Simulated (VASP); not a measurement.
# InSe: electron bands, by element

InSe in the trigonal space group R3m; a = 4.000 Å and c = 24.950 Å. Calculated in VASP with the PBEsol functional (4 × 4 × 4 k-points). The size of the dots shows how much of each state lies on each element, as shares of the weight projected on atoms.

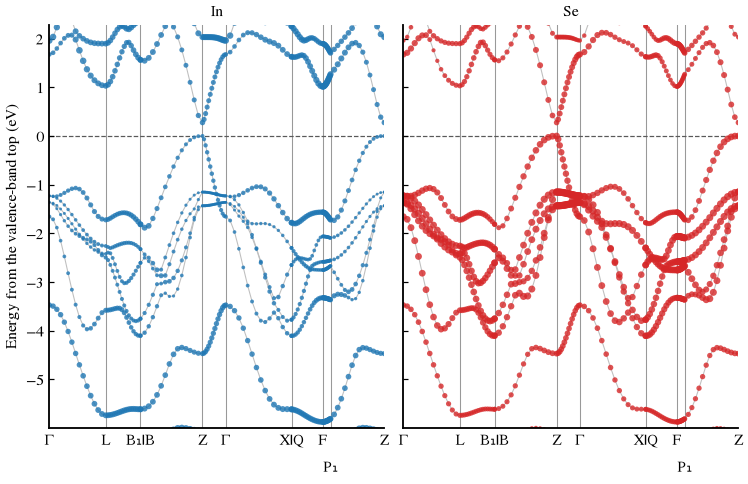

At the valence-band top, at Z, 74 % of the weight lies on Se and 26 % on In. At the conduction-band bottom, at Z, 51 % of the weight lies on Se and 49 % on In. Both band edges lie at Z on this path. The gap is 0.28 eV and direct on this path, to within 0.01 eV. No spin–orbit coupling is included, which for In changes the bands noticeably.

Run time: 3.3 min on 8 MPI ranks of AMD EPYC 7R43 (Zen 3), shared host (VASP, SCF and bands, PBEsol, InSe, 4 atoms, k-mesh 4×4×4, cutoff 400 eV).
